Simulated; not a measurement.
# GeF+ (singlet): correlated methods under varied settings at distance Ge1–F2 = 4.626 Å

Aim: run GeF+ (singlet) at one geometry under a spread of methods and options, and see what each costs and gives.

Method: the settings change from run to run; program: unnamed code, Gaussian basis.

41 further runs of the same task are left out: 18 for a known fault of the program, 20 that didn't finish, 3 set aside as unsound or not needed.

## 1. What is computed

The geometry derives from a PBE0/def2-TZVP stationary point (not a proven minimum). One bond is set to the value named and the two fragments are kept rigid. No spin-orbit coupling is included. The filled d shell of Ge may be among the frozen orbitals whatever the setting's name suggests; the logs give the count.

2 atoms, charge 1, spin multiplicity 1.

Atoms are counted from 1 here; the program's logs count them from 0.

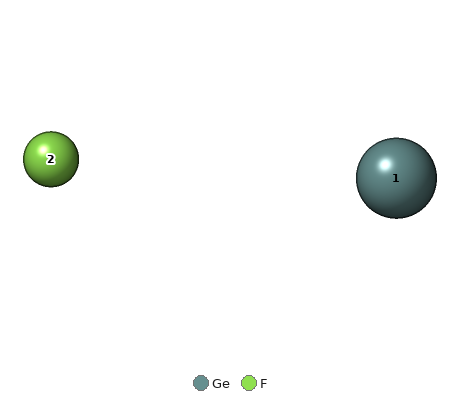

The geometry (germanium teal, fluorine green); atoms are numbered from 1 in the order of the file.

## 2. BCCD(T)/cc-pVDZ

in.yaml

```yaml
crystal:
  periodic: [false, false, false]
  atoms:
    - {symbol: Ge, position_ang: [0.000000, 0.000000, 0.000000]}
    - {symbol: F, position_ang: [0.000000, 0.000000, 4.626000]}
basis:
  gaussian: {orbitals: cc-pVDZ}
total_charge: 1
magnetization: {spin_polarized: false}
hamiltonian: {xc: {name: PBE}}
correlation: {method: bccd_t, electrons: outside_noble_gas}
scf: {lower_state_search: off}
```

On the command line:

```sh
$ dft run in.yaml --threads 1 --pin off --events-out ev --progress --plain --max-ram 2393MiB
```

The log of the run, shortened:

```text
Functional definition: PBE
  name "PBE"
  cite "Perdew, Burke & Ernzerhof, Phys. Rev. Lett. 77, 3865 (1996) doi:10.1103/PhysRevLett.77.3865"
  parent pbe
[...]
456 factors; integrals over basis functions are off by at most 2.8e-4 eV
[...]
mean field -59208.74929537 eV, -2175.8814034733 hartree, gradient 4.3e-7 eV, S^2 0.000000; 0 other end points of the search recorded, 0 dependent functions left out
15 core orbitals not correlated: weight in the atoms' cores, before any rotation towards them, 1.000 or more for the frozen orbitals, at most 0.000 for the correlated occupied ones
reference -59158.18984073 eV, -2174.0233777856 hartree; 5, 5 occupied and 21, 21 virtual orbitals, 456 factors
second order -16.84119233 eV of doubles, -5.21612373 eV of singles
cycle   1  -2.84760759 eV  change     1.2e1 eV  update   8.3e-1
[...]
cycle  38  -14.35340292 eV  change    2.9e-6 eV  update   4.3e-6
perturbative correction -1.33065902 eV, -0.0489008171 hartree
WARN: these amplitudes may be one of several solutions (largest doubles amplitude 0.83, level shift 6.98 eV)
Total energy: -59173.87390268 eV, -2174.5997564310 hartree
Checks for a lower state left out: stability, starts, cluster_reference, orbital_swaps, neighbouring_geometries, increment
```

Run time: 1.4 s. Hardware: 1 thread of Intel Xeon Platinum 8259CL at 2.50GHz, shared host.

From the report: correlation -15.6841 eV; largest double amplitude 0.83. The report flags that the cluster equations may have other roots.

## 3. MRCISD+Q(4,6)/cc-pVDZ

in.yaml

```yaml
crystal:
  periodic: [false, false, false]
  atoms:
    - {symbol: Ge, position_ang: [0.000000, 0.000000, 0.000000]}
    - {symbol: F, position_ang: [0.000000, 0.000000, 4.626000]}
basis:
  gaussian: {orbitals: cc-pVDZ}
total_charge: 1
correlation: {method: fic_mrcisd_q, electrons: outside_noble_gas, active_space: {window: {electrons: 4, orbitals: 6}, states: [{multiplicity: 1, weights: [1, 0.5, 1, 1]}]}}
```

Same command.

The log of the run, shortened:

```text
Functional definition: HF
  name "HF"
  cite "Fock, Z. Phys. 61, 126 (1930) doi:10.1007/BF01340294"
  parent pbe
[...]
676 factors; integrals over basis functions are off by at most 9.7e-8 eV
[...]
mean field -59161.64726970 eV, -2174.1504359565 hartree, gradient 1.4e-6 eV, S^2 0.000000; 13 other end points of the search recorded, 0 dependent functions left out; unrestricted orbitals would lower it
reference -59161.64726970 eV, -2174.1504359565 hartree; 20, 20 occupied and 21, 21 virtual orbitals, 676 factors
state -59168.63003088 eV, -2174.4070476968 hartree
state -59168.62825259 eV, -2174.4069823460 hartree
state -59168.62825259 eV, -2174.4069823460 hartree
state -59168.62661777 eV, -2174.4069222675 hartree
contracted CI cycle   1: correlation 0.00000000 eV, 0.0000000000 hartree, residual 2.56e1 eV
[...]
contracted CI cycle   9: correlation -5.30086435 eV, -0.1948031717 hartree, residual 1.37e-3 eV
contracted CI cycle  10: correlation -5.30086438 eV, -0.1948031730 hartree, residual 7.48e-4 eV
state -59168.07863926 eV, -2174.3867844287 hartree; corrected -59173.73472298 eV, -2174.5946416715 hartree
state -59168.63003088 eV, -2174.4070476968 hartree; corrected -59173.73367783 eV, -2174.5946032629 hartree
state -59168.62825259 eV, -2174.4069823460 hartree; corrected -59173.73191681 eV, -2174.5945385465 hartree
state -59168.62825259 eV, -2174.4069823460 hartree; corrected -59173.73191681 eV, -2174.5945385465 hartree
state -59168.62661777 eV, -2174.4069222675 hartree; corrected -59173.73039777 eV, -2174.5944827228 hartree
the orbitals are reached from those of the next higher spin: the first search ends at -59168.28131828 eV, -2174.3942327454 hartree
an earlier search ended where averaged states of different weights were degenerate, so these states were given the mean of their weights and the orbitals were optimised with it
Total energy: -59173.73198594 eV, -2174.5945410873 hartree
```

Wall time 23 s (1 thread of Intel Xeon Platinum 8259CL at 2.50GHz, shared host).

From the report: 117 determinants; active occupations (of the averaged states) 1.49, 1.49, 0.50, 0.50, 0.01, 0.01.

## 4. MP2 on UHF/STO-3G

in.yaml

```yaml
crystal:
  periodic: [false, false, false]
  atoms:
    - {symbol: Ge, position_ang: [0.000000, 0.000000, 0.000000]}
    - {symbol: F, position_ang: [0.000000, 0.000000, 4.626000]}
basis:
  gaussian: {orbitals: STO-3G}
total_charge: 1
magnetization: {spin_polarized: true, initial_magnetization: 0}
correlation: {method: mp2, electrons: all}
accuracy: high
```

The command is unchanged.

The log of the run, shortened:

```text
Functional definition: HF
  name "HF"
  cite "Fock, Z. Phys. 61, 126 (1930) doi:10.1007/BF01340294"
  parent pbe
[...]
251 factors; integrals over basis functions are off by at most 4.7e-9 eV
[...]
mean field -58489.88314003 eV, -2149.4635595292 hartree, gradient 1.4e-8 eV, S^2 1.000001; 22 other end points of the search recorded, 0 dependent functions left out
reference -58489.88314003 eV, -2149.4635595292 hartree; 20, 20 occupied and 3, 3 virtual orbitals, 251 factors
second order -0.43132730 eV of doubles, -0.00000000 eV of singles
Total energy: -58490.31446733 eV, -2149.4794105153 hartree
```

It took 3.6 s on 1 thread of Intel Xeon Platinum 8259CL at 2.50GHz, shared host.

From the report: ⟨S²⟩ of the determinant 1.000 (pure singlet: 0.00). The determinant is far from a pure spin state, so its energy mixes those of several spin states (harmless only where they are near-degenerate, as at dissociation).

## 5. CASSCF(4,3)/def2-mTZVP

in.yaml

```yaml
crystal:
  periodic: [false, false, false]
  atoms:
    - {symbol: Ge, position_ang: [0.000000, 0.000000, 0.000000]}
    - {symbol: F, position_ang: [0.000000, 0.000000, 4.626000]}
basis:
  gaussian: {orbitals: def2-mTZVP}
total_charge: 1
correlation: {active_space: {window: {electrons: 4, orbitals: 3}}}
accuracy: high
scf: {lower_state_search: off}
output: {forces: true}
```

Launched as before.

The log of the run, shortened:

```text
Functional definition: HF
  name "HF"
  cite "Fock, Z. Phys. 61, 126 (1930) doi:10.1007/BF01340294"
  parent pbe
[...]
754 factors; integrals over basis functions are off by at most 7.5e-9 eV
[...]
mean field -59163.61855429 eV, -2174.2228793290 hartree, gradient 4.4e-8 eV, S^2 0.000000; 0 other end points of the search recorded, 0 dependent functions left out
reference -59163.61855429 eV, -2174.2228793290 hartree; 20, 20 occupied and 35, 35 virtual orbitals, 754 factors
state -59169.76309722 eV, -2174.4486871168 hartree
[...]
Total energy: -59169.76309722 eV, -2174.4486871168 hartree
Atom 0 at     0.000000     0.000000     0.000000 Å, force     0.000000     0.000000    -0.002523 eV/Å
Atom 1 at     0.000000     0.000000     4.626000 Å, force    -0.000000    -0.000000     0.002523 eV/Å
Dipole moment:     0.000000     0.000000    -1.007996 e Å
Checks for a lower state left out: stability, starts, cluster_reference, orbital_swaps, neighbouring_geometries, increment
```

Run time: 1.8 s. Hardware: 1 thread of Intel Xeon Platinum 8259CL at 2.50GHz, shared host.

From the report: 9 determinants; active occupations 2.00, 1.03, 0.97.

## 6. CCSDT on UHF/def2-SVP

in.yaml

```yaml
crystal:
  periodic: [false, false, false]
  atoms:
    - {symbol: Ge, position_ang: [0.000000, 0.000000, 0.000000]}
    - {symbol: F, position_ang: [0.000000, 0.000000, 4.626000]}
basis:
  gaussian: {orbitals: def2-SVP}
total_charge: 1
magnetization: {spin_polarized: true, initial_magnetization: 0}
correlation: {method: ccsdt, electrons: outside_noble_gas}
```

The command is unchanged.

The log of the run, shortened:

```text
Functional definition: HF
  name "HF"
  cite "Fock, Z. Phys. 61, 126 (1930) doi:10.1007/BF01340294"
  parent pbe
[...]
635 factors; integrals over basis functions are off by at most 1.4e-7 eV
[...]
mean field -59159.43735787 eV, -2174.0692231949 hartree, gradient 3.7e-10 eV, S^2 1.011915; 31 other end points of the search recorded, 0 dependent functions left out
determinant -59159.43735787 eV, -2174.0692231949 hartree, with singles and doubles -59164.80925149 eV, -2174.2666366440 hartree
determinant -59159.43732225 eV, -2174.0692218857 hartree, with singles and doubles -59164.80921774 eV, -2174.2666354040 hartree
determinant -59159.43571667 eV, -2174.0691628818 hartree, with singles and doubles -59164.80768979 eV, -2174.2665792527 hartree
determinant -59159.43568182 eV, -2174.0691616012 hartree, with singles and doubles -59164.80765668 eV, -2174.2665780361 hartree
[...]
determinant -59159.43568182 eV, -2174.0691616012 hartree, with singles and doubles -59164.80778824 eV, -2174.2665828707 hartree
determinant -59159.42873867 eV, -2174.0689064450 hartree, with singles and doubles -59164.80104870 eV, -2174.2663351973 hartree
determinant -59159.39928661 eV, -2174.0678241020 hartree, with singles and doubles -59164.77077795 eV, -2174.2652227677 hartree
determinant -59159.39056410 eV, -2174.0675035555 hartree, with singles and doubles -59164.76224693 eV, -2174.2649092583 hartree
15 core orbitals not correlated: weight in the atoms' cores, before any rotation towards them, 1.000 or more for the frozen orbitals, at most 0.000 for the correlated occupied ones
reference -59159.43735787 eV, -2174.0692231949 hartree; 5, 5 occupied and 26, 26 virtual orbitals, 635 factors
second order -4.64578314 eV of doubles, -0.00000000 eV of singles
cycle   1  -5.15745103 eV  change   -5.1e-1 eV  update   5.7e-2
[...]
cycle  22  -5.41959317 eV  change    9.0e-9 eV  update   1.1e-6
Total energy: -59164.85695104 eV, -2174.2683895704 hartree
```

Run time: 47 s. Hardware: 1 thread of Intel Xeon Platinum 8259CL at 2.50GHz, shared host.

From the report: ⟨S²⟩ of the determinant 1.012 (pure singlet: 0.00); correlation -5.4196 eV; T1 0.006; largest double amplitude 0.10. The determinant is far from a pure spin state, so its energy mixes those of several spin states (harmless only where they are near-degenerate, as at dissociation).

## 7. All runs side by side

 † marks a result that the program doubts.

```tsv
level	correlated	functions	energy (eV)	time
BCCD(T)/cc-pVDZ (on PBE orbitals) †	outside noble gas	41	-59173.8739	1.4 s
MRCISD+Q(4,6)/cc-pVDZ (mean of several states)	outside noble gas	41	-59173.7320	23 s
MP2 on UHF/STO-3G	all	23	-58490.3145	3.6 s
CASSCF(4,3)/def2-mTZVP		55	-59169.7631	1.8 s
CCSDT on UHF/def2-SVP	outside noble gas	46	-59164.8570	47 s
```

## 8. Summary of results

| quantity | value |
| --- | --- |
| runs | 5 |
| quickest | BCCD(T)/cc-pVDZ (on PBE orbitals) †, 1.4 s |
| slowest | CCSDT on UHF/def2-SVP, 47 s |

**Reading.** Total energies in different bases, with other cores or another treatment of relativity can't be set against each other. CCSDT on UHF/def2-SVP took 33 times as long as BCCD(T)/cc-pVDZ (on PBE orbitals) †; the jobs differ in more than the method.
